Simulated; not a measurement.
# The valence band of ZnCu as photoemission sees it, part 3 of 3

Aim: the valence spectrum of ZnCu from He I to hard X-rays, and which orbitals make each feature.

DFT, LDA, plane-wave PAW, default files, scalar-relativistic (the session's first sound run).

So far. Step 2 (The base run): At this lattice the functional leaves a pressure of -9.9 GPa, which narrows the bands against the functional's own equilibrium. At the Fermi level the DOS is 0.50 states/eV a cell.

### 6. Another volume

This step: DFT, LDA, plane-wave PAW, default files, scalar-relativistic.

A changed volume shows how band widths and levels follow the bond length.

The cell differs from the one that the last finished run ended in (a 2.945 → 2.905 Å, b 2.945 → 2.905 Å, c 2.945 → 2.905 Å).

Contents of input.yaml:

```yaml
crystal:
  lattice:
    - [2.9051978236, 0.0, 0.0]
    - [0.0, 2.9051978236, 0.0]
    - [0.0, 0.0, 2.9051978236]
  atoms:
    - { symbol: Zn, position: [0.5, 0.5, 0.5] }
    - { symbol: Cu, position: [0.0, 0.0, 0.0] }
kpoints:
  mp_grid: { grid: [14, 14, 14] }
  band_path:
    path:
      - [[0.0, 0.0, 0.0], [0.0, 0.5, 0.0], [0.5, 0.5, 0.0], [0.0, 0.0, 0.0], [0.5, 0.5, 0.5], [0.0, 0.5, 0.0]]
      - [[0.5, 0.5, 0.5], [0.5, 0.5, 0.0]]
    npoints: 15
scf:
  occupations: { method: fermi_dirac, width: 0.05 }
  n_extra_bands: 8
hamiltonian:
  xc: lda
  pseudopotentials: { kind: paw }
output:
  forces: true
  stress: true
  dos:
    projected: true
    de: 0.05
    e_range: [-30, 12]
    nscf_kmesh: { grid: [22, 22, 22] }
  fatbands: true
```

Command:

```sh
dft run input.yaml --threads 2 --pin off --max-ram 4096MiB --backend cpu --events-out ev --progress --plain --runs-dir out
```

Numbers of over 12 decimals in the logs are rounded to 6 here.

Output:

```text
[...]
Crystal: 2 atoms, lattice volume = 24.520 Å³
Basis set: ecut = 420 eV, 461 PW (Γ)
Bands: 24, of which v1, the nominal top of the filled ones, is band 16 counted from 1 (15 counted from 0)
Symmetry: 48 space group operations
[...]
k-points: 120 of 2744
[...]
SCF iter   1: F=—  HF=-9802.186862 eV  |F-HF|=—  |Δ(HF+E_count)|=         —  Δρ=1.55e-2  dr2=2.61e-2  ethr=1.77e-3  ⟨swp⟩=5.5  Hψ=12047  notcnv=0  defer=10
[...]
SCF iter   6: F=-9802.180809 eV  HF=-9802.180809 eV  |F-HF|=2.36e-9  |Δ(HF+E_count)|=   1.18e-7  Δρ=3.91e-6  dr2=1.76e-9  ethr=3.23e-10  ⟨swp⟩=7.5  Hψ=12601  notcnv=0
SCF 1 converged in 6 iterations: F = -9802.180809 eV  dr2 = 1.76e-9
[...]
SCF converged after 6 iterations
Free energy (F): -9802.180809 eV
[...]
Internal energy: -9802.178111 eV  (E = F + TS)
E sigma→0 (E₀):  -9802.179460 eV
Entropy (-TS):   -0.002698 eV (-1.349 meV/atom)
Fermi energy:    14.879603 eV
[...]
--- Stress (GPa, compression-positive) ---
       -5.234304      -0.000000       0.000000
       -0.000000      -5.234304      -0.000000
       -0.000000       0.000000      -5.234304
  P = ⅓ Tr σ = -5.2343 GPa (-52.343 kbar)
--- Band table (eV; the first three rows and the last of 120) ---
  k-point 0: bands = [... 12 lower, 12.0447, 12.0447, 12.0447, 21.1223, 21.1223, 21.1223, 26.4768, 26.4768, ... 4 higher]
  k-point 1: bands = [... 12 lower, 12.0100, 12.0100, 12.0402, 20.2477, 21.2699, 21.2699, 26.5247, 26.9367, ... 4 higher]
  k-point 2: bands = [... 12 lower, 11.9158, 11.9158, 12.0278, 18.5177, 21.7017, 21.7017, 26.6698, 27.2261, ... 4 higher]
  k-point 119: bands = [... 12 lower, 12.3229, 12.3229, 18.8176, 19.2953, 19.2953, 19.2953, 19.5297, 19.5297, ... 4 higher]
```

It took 6.9 s on 2 threads of Arm Neoverse V1, shared host; peak memory 0.36 GiB.

Numbers from this step:

```yaml
free_energy: -9802.1808 eV
energy_at_zero_smearing: -9802.1795 eV
smearing_term_ts: 0.002698 eV
fermi_energy: 14.88 eV
pressure: -5.234 GPa
share_of_occupied_states_in_no_projected_shell: 0.0306 of the occupied states in the window
dos_at_the_fermi_level: 0.4899 states/eV/cell
```

Electronic bands along the path, in eV, zero at the Fermi level; # counts the bands kept:

| point | #8 | #9 | #10 | #11 | #12 | #13 | #14 | #15 |
| --- | --- | --- | --- | --- | --- | --- | --- | --- |
| Γ | -3.71 | -2.82 | -2.82 | -2.82 | 6.26 | 6.26 | 6.26 | 11.62 |
| X | -3.86 | -3.42 | -3.42 | -2.91 | -2.05 | 11.96 | 11.96 | 12.54 |
| M | -2.97 | -2.97 | -2.56 | -2.02 | -2.02 | 1.90 | 2.19 | 14.19 |
| Γ | -3.71 | -2.82 | -2.82 | -2.82 | 6.26 | 6.26 | 6.26 | 11.62 |
| R | -4.51 | -2.54 | -2.54 | 3.96 | 4.43 | 4.43 | 4.43 | 4.67 |
| X | -3.86 | -3.42 | -3.42 | -2.91 | -2.05 | 11.96 | 11.96 | 12.54 |
| jump to R | -4.51 | -2.54 | -2.54 | 3.96 | 4.43 | 4.43 | 4.43 | 4.67 |
| M | -2.97 | -2.97 | -2.56 | -2.02 | -2.02 | 1.90 | 2.19 | 14.19 |

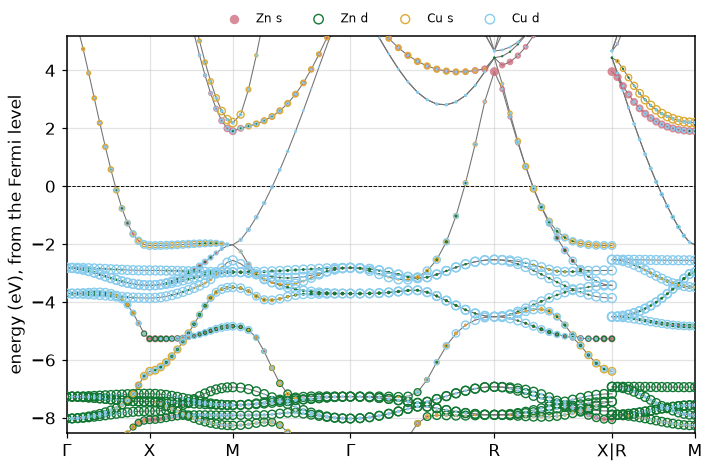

Electronic bands along the path; dots are coloured as in the legend, and their area grows with the weight.

The two runs compared:

| quantity | this run | base run | difference |
| --- | --- | --- | --- |
| DOS at the Fermi level (states/eV/cell) | 0.4899 | 0.5039 | -0.0140 |

Of the bands kept, 2 cross the Fermi level on this path.

### 7. Other settings

This step: DFT, LDA, plane-wave PAW, default files, scalar-relativistic; changed: basis.ecutwfc = "200 eV".

Other settings are tried.

input.yaml, the sections that differ from step 6:

```yaml
crystal:
  lattice:
    - [2.945, 0.0, 0.0]
    - [0.0, 2.945, 0.0]
    - [0.0, 0.0, 2.945]
  atoms:
    - { symbol: Zn, position: [0.5, 0.5, 0.5] }
    - { symbol: Cu, position: [0.0, 0.0, 0.0] }
kpoints:
  mp_grid: { grid: [14, 14, 14] }
output:
  forces: true
  stress: true
  dos:
    projected: true
    de: 0.05
    e_range: [-30, 12]
    nscf_kmesh: { grid: [22, 22, 22] }
basis:
  ecutwfc: "200 eV"
# scf, hamiltonian: as in step 6
```

Output:

```text
Warning: basis.ecutwfc = 200 eV is below the records' recommended 420 eV, and the density's cutoff is lower with it unless basis.ecutrho_ratio is high enough to keep the records' density cutoff: compare with a run at a higher cutoff
[...]
Crystal: 2 atoms, lattice volume = 25.542 Å³
Basis set: ecut = 200 eV, 171 PW (Γ)
Bands: 24, of which v1, the nominal top of the filled ones, is band 16 counted from 1 (15 counted from 0)
Symmetry: 48 space group operations
[...]
k-points: 120 of 2744
[...]
SCF iter   1: F=—  HF=-9784.976440 eV  |F-HF|=—  |Δ(HF+E_count)|=         —  Δρ=1.89e-1  dr2=3.77e0  ethr=1.77e-3  ⟨swp⟩=3.2  Hψ=9976  notcnv=0
[...]
SCF iter   7: F=-9780.226136 eV  HF=-9780.226136 eV  |F-HF|=5.50e-8  |Δ(HF+E_count)|=   6.25e-7  Δρ=2.11e-5  dr2=6.72e-8  ethr=3.23e-10  ⟨swp⟩=6.1  Hψ=11766  notcnv=0
SCF 1 converged in 7 iterations: F = -9780.226136 eV  dr2 = 6.72e-8
[...]
SCF converged after 7 iterations
Free energy (F): -9780.226136 eV
[...]
Internal energy: -9780.223240 eV  (E = F + TS)
E sigma→0 (E₀):  -9780.224688 eV
Entropy (-TS):   -0.002896 eV (-1.448 meV/atom)
Fermi energy:    13.500648 eV
[...]
--- Stress (GPa, compression-positive) ---
      -10.282649       0.000000       0.000000
        0.000000     -10.282649       0.000000
        0.000000       0.000000     -10.282649
  P = ⅓ Tr σ = -10.2826 GPa (-102.826 kbar)
--- Band table (eV; the first three rows and the last of 120) ---
  k-point 0: bands = [... 12 lower, 9.3938, 9.3938, 9.3938, 20.0171, 20.0171, 20.0171, 25.1131, 25.1131, ... 4 higher]
  k-point 1: bands = [... 12 lower, 9.3832, 9.3832, 9.3974, 19.1059, 20.1450, 20.1450, 25.1714, 25.4931, ... 4 higher]
  k-point 2: bands = [... 12 lower, 9.2561, 9.2975, 9.2975, 17.3535, 20.5488, 20.5488, 25.3470, 25.7082, ... 4 higher]
  k-point 119: bands = [... 12 lower, 10.0261, 10.0261, 17.2722, 17.8699, 17.8699, 17.8699, 18.3142, 18.3142, ... 4 higher]
```

Elapsed: 3.6 s, on 2 threads; peak memory 0.29 GiB; 6.7 s of CPU time.

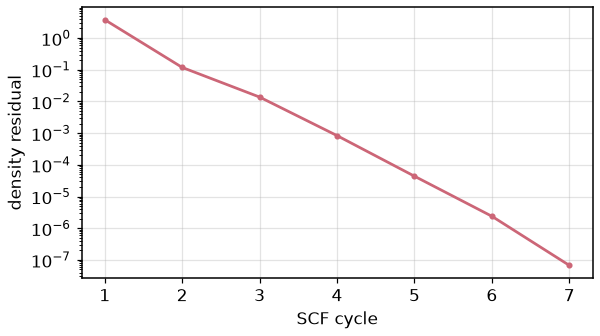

Residual by cycle in this run.

The run finished with changed settings (basis.ecutwfc = "200 eV"); it serves as a test.

The two runs compared:

| quantity | this run | sound run | difference |
| --- | --- | --- | --- |
| free energy (eV) | -9780.2 | -9802.1 | 21.9 |
| energy at zero smearing (eV) | -9780.2 | -9802.1 | 21.9 |
| smearing term TS (eV) | 0.0028955 | 0.0028949 | 5.8e-7 |
| Fermi energy (eV) | 13.501 | 14.102 | -0.602 |
| gap by band count (eV) | -9.4397 | -8.1337 | -1.31 |
| pressure (GPa) | -10.283 | -9.9302 | -0.352 |
| share of occupied states in no projected shell (of the occupied states in the window) | 0.028 | 0.0303 | -0.0023 |
| DOS at the Fermi level (states/eV/cell) | 0.4511 | 0.5039 | -0.0528 |

The two runs differ clearly in the gap by band count: -9.44 eV against -8.13 eV.

### 8. Other settings: scf.mixing.preconditioner = "kerker_dos"

This step: DFT, LDA, plane-wave PAW, default files, scalar-relativistic; changed: scf.mixing.preconditioner = "kerker_dos".

Some settings are changed to see whether the read-outs move.

input.yaml: that of step 7 with these lines changed.

```diff
@@ -13,2 +13,3 @@
   n_extra_bands: 8
+  mixing: { preconditioner: kerker_dos }
 hamiltonian:
@@ -24,3 +25 @@
     nscf_kmesh: { grid: [22, 22, 22] }
-basis:
-  ecutwfc: "200 eV"
```

Output:

```text
[...]
Crystal: 2 atoms, lattice volume = 25.542 Å³
Basis set: ecut = 420 eV, 485 PW (Γ)
Bands: 24, of which v1, the nominal top of the filled ones, is band 16 counted from 1 (15 counted from 0)
Symmetry: 48 space group operations
[...]
k-points: 120 of 2744
[...]
SCF iter   1: F=—  HF=-9802.138037 eV  |F-HF|=—  |Δ(HF+E_count)|=         —  Δρ=1.56e-2  dr2=2.78e-2  ethr=1.77e-3  ⟨swp⟩=5.6  Hψ=12082  notcnv=0  defer=11
[...]
SCF iter   7: F=-9802.131807 eV  HF=-9802.131807 eV  |F-HF|=1.54e-9  |Δ(HF+E_count)|=   5.64e-9  Δρ=3.56e-6  dr2=1.88e-9  ethr=1.19e-10  ⟨swp⟩=2.5  Hψ=9028  notcnv=0
SCF 1 converged in 7 iterations: F = -9802.131807 eV  dr2 = 1.88e-9
[...]
SCF converged after 7 iterations
Free energy (F): -9802.131807 eV
[...]
Internal energy: -9802.128913 eV  (E = F + TS)
E sigma→0 (E₀):  -9802.130360 eV
Entropy (-TS):   -0.002895 eV (-1.447 meV/atom)
Fermi energy:    14.102180 eV
[...]
--- Stress (GPa, compression-positive) ---
       -9.930063       0.000000       0.000000
       -0.000000      -9.930063      -0.000000
        0.000000       0.000000      -9.930063
  P = ⅓ Tr σ = -9.9301 GPa (-99.301 kbar)
--- Band table (eV; the first three rows and the last of 120) ---
  k-point 0: bands = [... 12 lower, 11.3464, 11.3464, 11.3464, 20.2095, 20.2095, 20.2095, 25.4510, 25.4510, ... 4 higher]
  k-point 1: bands = [... 12 lower, 11.3145, 11.3145, 11.3426, 19.3437, 20.3509, 20.3509, 25.4993, 25.8036, ... 4 higher]
  k-point 2: bands = [... 12 lower, 11.2278, 11.2278, 11.3319, 17.6427, 20.7650, 20.7650, 25.6437, 25.9938, ... 4 higher]
  k-point 119: bands = [... 12 lower, 11.6150, 11.6150, 17.7500, 18.4295, 18.4295, 18.4295, 18.6290, 18.6290, ... 4 higher]
```

It took 6.4 s on 2 threads; peak memory 0.36 GiB; 12 s of CPU time.

This step gave:

```
free energy                                    : -9802.1318 eV
energy at zero smearing                        : -9802.1304 eV
smearing term TS                               : 0.002895 eV
Fermi energy                                   : 14.10 eV
pressure                                       : -9.930 GPa
share of occupied states in no projected shell : 0.0303 of the occupied states in the window
DOS at the Fermi level                         : 0.5039 states/eV/cell
```

Maxima picked by a test of local sharpness, so broad peaks and shoulders can be missing; peaks within 0.45 eV of a curve's cut are left out. Valence peaks, by row:

| photon energy (eV) | binding energy (eV) | height (% of the maximum within 13 eV) | main shell | its share (%) |
| --- | --- | --- | --- | --- |
| 21.2 | 7.4 | 77.31 | Zn 3d | 95.22 |
| 21.2 | 3.5 | 76.82 | Cu 3d | 96.51 |
| 21.2 | 2.9 | 100 | Cu 3d | 97.65 |
| 21.2 | 1.9 | 11.6 | Cu 3d | 86.96 |
| 100 | 7.4 | 100 | Zn 3d | 97.21 |
| 100 | 3.5 | 62.85 | Cu 3d | 96.1 |
| 100 | 2.9 | 81.86 | Cu 3d | 97.17 |
| 1487 | 7.4 | 100 | Zn 3d | 96.74 |
| 1487 | 4.75 | 10.44 | Cu 3d | 58.15 |
| 1487 | 3.5 | 46.94 | Cu 3d | 93.16 |
| 1487 | 2.9 | 60.81 | Cu 3d | 94.7 |
| 1487 | 1.85 | 8.008 | Cu 3d | 73.22 |
| 5415 | 7.45 | 100 | Zn 3d | 83.46 |
| 5415 | 5 | 30.71 | Zn 4s | 65.35 |
| 5415 | 3.55 | 46.8 | Cu 3d | 76.05 |
| 5415 | 2.85 | 59.84 | Cu 3d | 79.14 |
| 5415 | 1.75 | 22.04 | Cu 4s | 45.96 |
| 5950 | 7.45 | 100 | Zn 3d | 80.88 |
| 5950 | 5 | 34.85 | Zn 4s | 67.83 |
| 5950 | 3.55 | 47.11 | Cu 3d | 73.03 |
| 5950 | 2.85 | 60.03 | Cu 3d | 76.24 |
| 5950 | 1.75 | 24.84 | Cu 4s | 47.95 |

Spectra as before, but with a recipe of its own (widths, and in some runs the light), which changes peak heights and what is resolved: Gaussian 0.1 eV, Lorentzian 0.1 eV plus 0.05 times the binding energy, linear light, analyser at 0°, Fermi edge at 20 K; some photon energies differ too.

The free energy moves by 0.0 meV an atom against the base run, the DOS at the Fermi level from 0.50 to 0.50 states/eV.

### 9. What came out

| Property | Result |
| --- | --- |
| least gap on the mesh and the path | under 0.05 eV or none |
| strongest listed peak within 13 eV of the zero, at 1486.7 eV | 7.4 eV binding, mostly Zn 3d |
| strongest listed peak within 13 eV of the zero, at 21.2 eV | 2.9 eV binding, mostly Cu 3d |
| Zn 3d centre of the filled part | -7.31 eV (10.0 states an atom) |
| Cu 3d centre of the filled part | -3.33 eV (9.8 states an atom) |
| LDA (7.7 s on 2 threads) | no clear gap, highest Al Kα peak within 13 eV at 7.4 eV (Zn 3d) |
| RPBE (7 s on 2 threads) | no clear gap, highest Al Kα peak within 13 eV at 7.3 eV (Zn 3d) |
| PBEsol (7.4 s on 2 threads) | no clear gap, highest Al Kα peak within 13 eV at 7.3 eV (Zn 3d) |
| all-electron datasets (29 s on 2 threads) | no clear gap, highest Al Kα peak within 13 eV at 7.4 eV (Zn 3d) |
| volume × 0.96 (6.9 s on 2 threads) | no clear gap, highest Al Kα peak within 13 eV at 7.5 eV (Zn 3d) |
| other settings #2 (6.4 s on 2 threads) | no clear gap, highest Al Kα peak within 13 eV at 7.4 eV (Zn 3d) |

In words: ZnCu is without a gap at the base level, and its valence spectrum changes with photon energy as the shells' cross sections do. At 21.2 eV the valence spectrum has its highest listed peaks within 10.8 eV at 2.9 eV (Cu 3d), 3.1 eV (Cu 3d), 3.5 eV (Cu 3d) and 7.4 eV (Zn 3d). At 1486.7 eV the valence spectrum has its highest listed peaks within 11.4 eV at 2.9 eV (Cu 3d), 3.1 eV (Cu 3d), 3.5 eV (Cu 3d) and 7.4 eV (Zn 3d). The shell named is the one with most of the intensity, cross sections included, not always the one with most states there. In the main run, from 1486.7 eV towards hard X-rays the Zn 4s share grows by 22 points, as its cross section falls more slowly with photon energy than those of the shells it gains on. At 21.2 eV the area is led by Cu 3d (67 %), at 8047.8 eV by Zn 3d (34 %). These are Kohn–Sham levels; self-energy shifts and satellites are missing. Semilocal functionals underbind filled localised shells, so the Zn 3d and Cu 3d peak should lie deeper in a measurement, and spin–orbit coupling splits d and f lines of heavy atoms. Each run has its own recipe for the spectra (widths, photon energies, in some runs the light), so peak heights and places can differ between runs for that reason too.

[Logs are printed without paths, hosts, clocks, repeated set-up lines and the standing remarks that a program may print on its own settings, such as how far it seeks lower states.]

[Hosts, paths, dates, database ids (printed as entryN), source tags and the programs' standing remarks are cut or masked in the printed files.]

[Maps of the electrostatic potential energy from the program leave out the sawtooth potential of an applied field or a dipole correction, so their vacuum need not be flat; work functions include it.]

[Peak lists hold at most the 14 tallest peaks of each spectrum; further lines can be left out.]
